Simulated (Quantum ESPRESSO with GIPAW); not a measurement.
# ¹⁹F powder pattern of MgF₂ at rest

MgF₂, monoclinic, space group C2/m (No. 12). Shieldings were computed by the GIPAW method with PBEsol in Quantum ESPRESSO, after the atoms had been relaxed in the given cell. Shifts (zero: CFCl₃) follow from the shieldings by a line fitted to 13 measured values of other solids, which scatter about it by 7.0 ppm. The plot shows what one of the F sites, F(3), would give in a powder that doesn't spin, from the shielding tensor alone; couplings to other nuclei are left out, and 1.5 ppm of broadening is added. The tensor is scaled by the slope of the line, as the shift is.

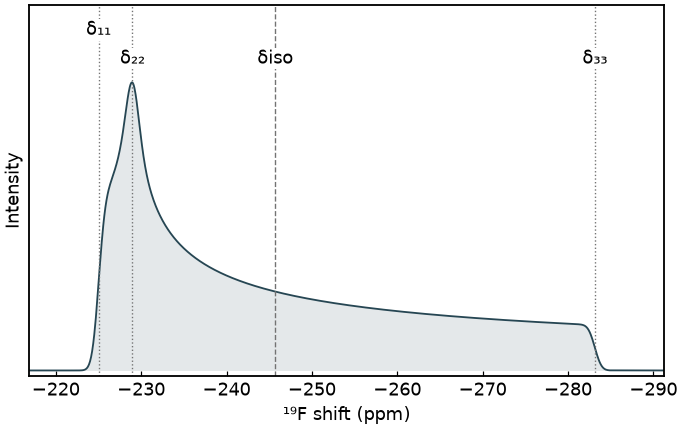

F(3) has two Mg at 1.89 Å. The pattern begins at δ₁₁ = −225.0 ppm, peaks at δ₂₂ = −229.0 ppm and ends at δ₃₃ = −283.1 ppm: the shifts with the field along each of the tensor's own axes. The span is 58.1 ppm. Fast spinning at the magic angle would gather all this into one line at the mean, −245.7 ppm. This is not the usual form of MgF₂, which has the space group P4₂/mnm.

Measured cost of this study's runs, whether or not they are used above (PBEsol, MgF2, 6 atoms, k-mesh 5×5×3, cutoff 65 Ry), all on 4 MPI ranks of Arm Neoverse V2, shared host:

| program | run | wall time |
| --- | --- | --- |
| Quantum ESPRESSO's pw.x | SCF | 27 s |
| Quantum ESPRESSO's gipaw.x | NMR shieldings | 11 min |

Each time is that of one step. Some steps read the files of earlier runs, which need not all be listed here.

[This study's Quantum ESPRESSO runs used a patched development version (8.0dev).]
